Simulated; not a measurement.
# Atoms in Y₂Ti₂O₇

Y₂Ti₂O₇ in the cubic space group Fd3̄m, with a = 10.047 Å. This is the relaxed structure, by PBEsol.

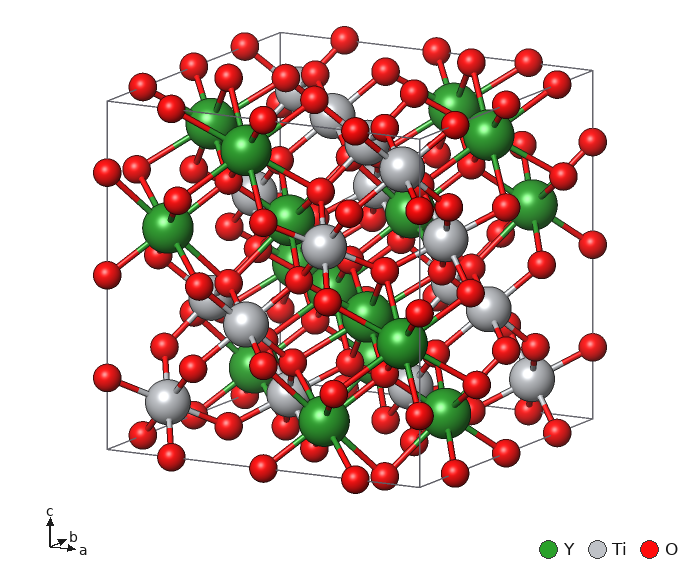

The frame is the conventional cell. Atoms beyond the cell are drawn where they complete the neighbours of those inside.

Each Y has eight O neighbours, two at 2.18 Å and six at 2.46 Å. Around each Ti lie six O, at the corners of a distorted octahedron, 1.95 Å away. The TiO₆ octahedra share corners with one another. The bonds link all atoms into one three-dimensional net.

The conventional cell holds 8 formula units in 1014.2 Å³, which makes a density of 5.05 g/cm³. The relaxed cell's volume is 1.5 % smaller than the measured one.

The run (cell relaxation, PBEsol, Y2Ti2O7, 22 atoms, k-mesh 5×5×5, cutoff 420 eV) took 34 s on 4 threads of Arm Neoverse V1, shared host.
